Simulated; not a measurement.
# Al: varying the input

Aim: change settings of a sound input for Al at random, sound and unsound, see how each run ends, and step back from each failure until it runs.

Method: DFT PBE, scalar-relativistic, plane waves, PAW for the reference; the trials change it, as their inputs show.

25 further runs of the same task are left out: 2 for a known fault of the program, 8 that didn't finish, 15 set aside as unsound or not needed.

## (1) The structure to begin with

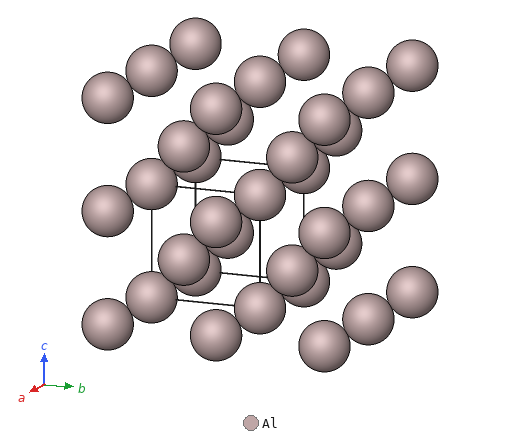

The starting structure, seen slightly off an axis (aluminium light grey). 2×2×2 cells are drawn. Atoms on the faces are drawn again on the opposite ones. The cell drawn here is the conventional one.

Coordinates:

```cif
data_structure
_symmetry_space_group_name_H-M 'Im-3m'
_symmetry_Int_Tables_number 229
_cell_length_a 3.1824
_cell_length_b 3.1824
_cell_length_c 3.1824
_cell_angle_alpha 90.000
_cell_angle_beta 90.000
_cell_angle_gamma 90.000
_cell_volume 32.23
loop_
_atom_site_label
_atom_site_type_symbol
_atom_site_symmetry_multiplicity
_atom_site_Wyckoff_symbol
_atom_site_fract_x
_atom_site_fract_y
_atom_site_fract_z
_atom_site_occupancy
Al1 Al 2 a 0.00000 0.00000 0.00000 1
```

Source of the structure: the Materials Project (structure only). It is taken as it stands there.

## (2) The reference input

Input file input.yaml:

```yaml
crystal:
  lattice:
    - [-1.59121869, 1.59121869, 1.59121869]
    - [1.59121869, -1.59121869, 1.59121869]
    - [1.59121869, 1.59121869, -1.59121869]
  atoms:
    - { symbol: Al, position: [0.0, 0.0, 0.0] }
basis:
  ecutwfc: 420
kpoints:
  mp_grid: { grid: [10, 10, 10] }
hamiltonian:
  xc: pbe
scf:
  occupations: { method: gaussian, width: 0.1 }
output:
  forces: true
  stress: true
  eigenvalues: true
```

It was run beforehand and gave: -537.4113 eV/atom at zero smearing, pressure 4.32 GPa, largest force 0.000 eV/Å, no gap on the mesh, in 6 SCF cycles and 0.81 s.

Settings here are deliberately varied, not converged. Energies are extrapolated to zero smearing. Many trials also carry a cap on SCF cycles, which stays when other changes are undone.

## (3) Trial 1

input.yaml: that of step 2 with these lines changed.

```diff
@@ -9,4 +9,5 @@
   ecutwfc: 420
+  xc_grid: 1
 kpoints:
-  mp_grid: { grid: [10, 10, 10] }
+  mp_grid: { grid: [2, 2, 2] }
 hamiltonian:
@@ -14,3 +15,3 @@
 scf:
-  occupations: { method: gaussian, width: 0.1 }
+  occupations: { method: cold, width: 0.33 }
 output:
```

Started as:

```console
> dft run input.yaml --threads 1 --pin off --max-ram 1331MiB --backend cpu --events-out ev --progress --plain --runs-dir out
```

What it wrote:

```text
[... 26 lines left out ...]
SCF 1 converged in 4 iterations: F = -538.311783 eV  dr2 = 6.42e-11
SCF converged after 4 iterations
Stability not checked: this state was not tested for a lower state beside it, because cold or Methfessel-Paxton smearing, or corrected tetrahedra, fill the levels in a way that the test cannot read (fill_not_monotonic; see scf.lower_state_search)
Free energy (F): -538.311783 eV
Harris-Foulkes:  -538.311783 eV  (|F-HF|=5.92e-11)
Internal energy: -538.320226 eV  (E = F + TS)
E sigma→0 (E₀):  -538.314598 eV
Entropy (-TS):   0.008443 eV (8.443 meV/atom)
Fermi energy:    4.488492 eV
--- Per-component energies (eV) ---
  E_band       = 10.273923
  E_kinetic    = 22.033186
  E_local      = 10.416362  (includes V_loc(G=0)·N_el)
  E_nonlocal   = 10.535734
  E_hartree    = 0.071206
  E_xc         = -39.846333
  E_vxc        = -29.104835  (∫ρ·V_xc dr)
  E_paw        = -467.431036  (= ΣΔE_a)
  E_vpaw       = -3.748929  (= ΣTr[D̂ρ^β])
  E_aug_tail   = -0.000002  (compensation charges beyond the density's cutoff)
  E_ewald      = -74.099344
  E_smearing   = 0.008443  (= −TS)
  E_closure    = 0.000000  (closes the sum)
  Σ components = -538.311783   (vs F -538.311783, Δ=0.00e0)
--- Forces (eV/Å), atoms counted from 1 ---
  atom   1  Al     0.00000000     0.00000000     0.00000000
  max |Σ_I F_I| component: 7.97e-26 eV/Å
--- Stress (GPa, compression-positive) ---
       -2.282016       0.000000      -0.000000
        0.000000      -2.282016       0.000000
       -0.000000       0.000000      -2.282016
  P = ⅓ Tr σ = -2.2820 GPa (-22.820 kbar)
--- Band table (eV) ---
  k-point 0: bands = ["-3.0943", "21.4894", "21.4894", "21.4894", "23.2453", "23.2453"]
  k-point 1: bands = ["3.7923", "4.3070", "16.4672", "16.5433", "18.3445", "19.7720"]
  k-point 2: bands = ["10.1062", "10.1062", "10.1062", "11.1251", "11.1251", "14.0661"]
```

It took 0.37 s on 1 thread of an Arm CPU, shared host; peak memory 0.22 GiB.

The run converges in 4 SCF iterations on 3 irreducible k-points: energy 903 meV per atom below the reference, pressure -2.28 GPa, no gap on the mesh.

## (4) Trial 2

input.yaml: that of step 2 with these lines changed.

```diff
@@ -8,3 +8,3 @@
 basis:
-  ecutwfc: 420
+  ecutwfc: 480
 kpoints:
@@ -15,2 +15,3 @@
   occupations: { method: gaussian, width: 0.1 }
+  convergence: { dr2_threshold: "1e-4 eV" }
 output:
```

Started as:

```console
> dft run input.yaml --threads 1 --pin off --max-ram 1331MiB --backend cpu --events-out ev --progress --plain --runs-dir out
```

What it wrote (excerpt; [...] marks lines left out):

```text
Warning: scf.convergence.dr2_threshold = 1e-4 eV is looser than this run's default, which is 1e-7 eV or tighter. The error in the forces grows as the threshold's square root, so leave the key out unless less accurate forces are enough
Warning: output.stress: scf.convergence.dr2_threshold = 1e-4 eV is looser than the 1e-10 eV advised for a printed stress (1e-10 eV for each atom of the cell: 1). What an SCF threshold leaves in a stress goes as its square root, and in the free energy as the threshold itself, and one [...]
Warning: RAYON_NUM_THREADS=1 ignored (pool sized by the plan → 1); use --threads N
[...]
Pseudopotentials: kind: paw
Pseudopotential: Al, paw, valence charge 3, recommended cutoff 420 eV (normal), Al.paw
Functional definition: PBE
[...]
Crystal: 1 atoms, lattice volume = 16.116 Å³
Basis set: ecut = 480 eV, 381 PW (Γ), exchange–correlation on 40×40×40 points (8 copies of the dense FFT grid, shifted against one another)
Bands: 6, of which v1, the nominal top of the filled ones, is band 2 counted from 1 (1 counted from 0)
Symmetry: 48 space group operations
Space group: Im-3m (ITA 229), of the structure as read, at distance tolerance 2.5e-5 Å
k-points: 47 of 1000
[...]
SCF iter   1: F=—  HF=-537.412672 eV  |F-HF|=—  |Δ(HF+E_count)|=         —  Δρ=4.08e-4  dr2=7.16e-6  ethr=1.77e-3  ⟨swp⟩=4.6  Hψ=2469  notcnv=0
[...]
SCF iter   6: F=-537.412680 eV  HF=-537.412680 eV  |F-HF|=1.14e-13  |Δ(HF+E_count)|=  9.09e-13  Δρ=8.24e-9  dr2=9.07e-15  ethr=1.00e-12  ⟨swp⟩=2.0  Hψ=945  notcnv=0
[...]
SCF converged after 6 iterations
Free energy (F): -537.412680 eV
[...]
E sigma→0 (E₀):  -537.411747 eV
Entropy (-TS):   -0.001866 eV (-1.866 meV/atom)
Fermi energy:    8.157790 eV
[...]
--- Forces (eV/Å), atoms counted from 1 ---
  atom   1  Al    -0.00000000     0.00000000     0.00000000
[...]
--- Stress (GPa, compression-positive) ---
        4.325375       0.000000       0.000000
        0.000000       4.325375      -0.000000
       -0.000000      -0.000000       4.325375
  P = ⅓ Tr σ = 4.3254 GPa (43.254 kbar)
--- Band table (eV; the first three rows and the last of 47) ---
  k-point 0: bands = ["-3.0958", "21.4883", "21.4883", "21.4883", "23.2510", "23.2510"]
[...]
```

Wall time 1 s (1 thread of an Arm CPU, shared host); peak memory 0.23 GiB.

The run converges in 6 SCF iterations on 47 irreducible k-points: energy 0.45 meV per atom below the reference, pressure 4.33 GPa, no gap on the mesh. It warns that the SCF threshold is loose for the forces; that the typed SCF threshold is loose for the stress.

## (5) Trial 3

input.yaml: that of step 2 with these lines changed.

```diff
@@ -14,3 +14,4 @@
 scf:
-  occupations: { method: gaussian, width: 0.1 }
+  occupations: { method: cold, width: 3.0 }
+  max_iter: 58
 output:
@@ -19 +20,3 @@
   eigenvalues: true
+phonons:
+  method: fd
```

Started as:

```console
> dft run input.yaml --threads 1 --pin off --max-ram 1331MiB --backend cpu --events-out ev --progress --plain --runs-dir out
```

What it wrote:

```text
Error: invalid value for `phonons.supercell`: required by the finite-displacement method on a deck with neither qmesh nor qpoints — the diagonal repeat sets the real-space truncation of the force constants; set supercell: [n1, n2, n3], or qmesh: [n1, n2, n3] to solve the wavevectors of that mesh each in its own smallest supercell, or method: dfpt for the supercell-free response
```

Wall time 0.02 s (1 thread, shared host); peak memory 0.05 GiB.

The program refuses the input.

## (6) Trial 3, with the task set back

input.yaml: that of step 5 with these lines changed.

```diff
@@ -20,3 +20 @@
   eigenvalues: true
-phonons:
-  method: fd
```

Started as:

```console
> dft run input.yaml --threads 1 --pin off --max-ram 1331MiB --backend cpu --events-out ev --progress --plain --runs-dir out
```

What it wrote (excerpt; [...] marks lines left out):

```text
[...]
SCF converged after 3 iterations
Stability not checked: this state was not tested for a lower state beside it, because cold or Methfessel-Paxton smearing, or corrected tetrahedra, fill the levels in a way that the test cannot read (fill_not_monotonic; see scf.lower_state_search)
Free energy (F): -537.471404 eV
[...]
E sigma→0 (E₀):  -537.397902 eV
Entropy (-TS):   -0.220506 eV (-220.506 meV/atom)
Fermi energy:    8.191491 eV
[...]
--- Forces (eV/Å), atoms counted from 1 ---
  atom   1  Al    -0.00000000     0.00000000     0.00000000
[...]
--- Stress (GPa, compression-positive) ---
        4.901587      -0.000000      -0.000000
       -0.000000       4.901587       0.000000
        0.000000      -0.000000       4.901587
  P = ⅓ Tr σ = 4.9016 GPa (49.016 kbar)
--- Band table (eV; the first three rows and the last of 47) ---
  k-point 0: bands = ["-3.0952", "21.4887", "21.4887", "21.4887", "23.2516", "23.2516", "23.2516"]
[...]
```

Wall time 0.78 s (1 thread of an Arm CPU, shared host); peak memory 0.23 GiB.

The run converges in 3 SCF iterations on 47 irreducible k-points: energy 13.4 meV per atom above the reference, pressure 4.90 GPa, no gap on the mesh.

## (7) Trial 4

Input file input.yaml:

```yaml
crystal:
  lattice:
    - [-1.6417433745, 1.5798196399, 1.7449043028]
    - [1.533162635, -1.5104793515, 1.566983275]
    - [1.6684948527, 1.5372308297, -1.6755640144]
  atoms:
    - { symbol: Al, position: [0.0, 0.0, 0.0] }
basis:
  ecutwfc: 420
kpoints:
  mp_grid: { grid: [5, 3, 2], shift: [0.54, 0.84, 0.67] }
hamiltonian:
  xc: blyp
  dispersion: d2
scf:
  occupations: { method: gaussian, width: 0.1 }
  n_extra_bands: 12
  max_iter: 72
output:
  forces: true
  stress: true
  eigenvalues: true
  populations: true
```

Started as:

```console
> dft run input.yaml --threads 1 --pin off --max-ram 1331MiB --backend cpu --events-out ev --progress --plain --runs-dir out
```

What it wrote:

```text
Error: YAML parse error: error: line 14 column 15: hamiltonian.dispersion: `d2` is not `none`, `rvv10`, `d3bj`, `d3bjatm`, `d4` or a map `{method: …, s8: …, a1: …, a2_bohr: …}` (numbers without units, a2 in bohr) or `{method: …, functional: …}`
  --> <input>:14:15
   |
12 | hamiltonian:
13 |   xc: blyp
14 |   dispersion: d2
   |               ^ hamiltonian.dispersion: `d2` is not `none`, `rvv10`, `d3bj`, `d3bjatm`, `d4` or a map `{method: …, s8: …, a1: …, a2_bohr: …}` (numbers without units, a2 in bohr) or `{method: …, functional: …}`
15 | scf:
16 |   occupations: { method: gaussian, width: 0.1 }
   |
```

It took 0.02 s on 1 thread, shared host; peak memory 0.05 GiB.

The program refuses the input.

## (8) Trial 4, with the dispersion correction set back

input.yaml: that of step 7 with these lines changed.

```diff
@@ -13,3 +13,2 @@
   xc: blyp
-  dispersion: d2
 scf:
```

Started as:

```console
> dft run input.yaml --threads 1 --pin off --max-ram 1331MiB --backend cpu --events-out ev --progress --plain --runs-dir out
```

What it wrote (excerpt; [...] marks lines left out):

```text
Warning: RAYON_NUM_THREADS=1 ignored (pool sized by the plan → 1); use --threads N
scf.n_extra_bands = 12 over 2 filled bands (N_el = 3.0): the run solves 14 bands
[...]
Pseudopotentials: kind: paw
Pseudopotential: Al, paw, valence charge 3, recommended cutoff 420 eV (normal), Al.paw
Functional definition: BLYP
[...]
Crystal: 1 atoms, lattice volume = 16.498 Å³
Basis set: ecut = 420 eV, 333 PW (Γ), exchange–correlation on 40×36×40 points (8 copies of the dense FFT grid, shifted against one another)
Bands: 14, of which v1, the nominal top of the filled ones, is band 2 counted from 1 (1 counted from 0)
Symmetry: 2 space group operations
Space group: P-1 (ITA 2), of the structure as read, at distance tolerance 2.5e-5 Å
k-points: 30
[...]
SCF iter   1: F=—  HF=-540.326693 eV  |F-HF|=—  |Δ(HF+E_count)|=         —  Δρ=5.68e-3  dr2=6.13e-3  ethr=1.77e-3  ⟨swp⟩=4.7  Hψ=2420  notcnv=0  defer=79
[...]
SCF iter   6: F=-540.325553 eV  HF=-540.325553 eV  |F-HF|=3.41e-12  |Δ(HF+E_count)|=   3.16e-9  Δρ=1.40e-7  dr2=2.33e-12  ethr=3.80e-11  ⟨swp⟩=6.2  Hψ=2090  notcnv=0
[...]
SCF converged after 6 iterations
Free energy (F): -540.325553 eV
[...]
E sigma→0 (E₀):  -540.324993 eV
Entropy (-TS):   -0.001121 eV (-1.121 meV/atom)
Fermi energy:    8.193742 eV
[...]
--- Forces (eV/Å), atoms counted from 1 ---
  atom   1  Al     0.00000000     0.00000000     0.00000000
[...]
--- Stress (GPa, compression-positive) ---
       -3.157541      -0.653971       2.123013
       -0.653971       6.522220      16.874359
        2.123013      16.874359      13.241412
  P = ⅓ Tr σ = 5.5354 GPa (55.354 kbar)
--- Band table (eV; the first three rows and the last of 30) ---
  k-point 0: bands = ["5.7869", "7.3501", "8.3038", "11.1187", "24.8062", "26.6119", "28.7341", "31.5785", "32.4074", "35.7572", "36.7685", "37.9550", "40.2756", "40.4742"]
[...]
--- Löwdin populations: 1 site ---
  site symbol       q [e]
     0     Al      2.9603
  spilling = 0.013227 (of n_electrons = 3.000000)
```

It took 1.2 s on 1 thread of an Arm CPU, shared host; peak memory 0.23 GiB.

The run converges in 6 SCF iterations on 30 irreducible k-points: pressure 5.54 GPa, no gap on the mesh.

(Part 1 of 2 ends here.)
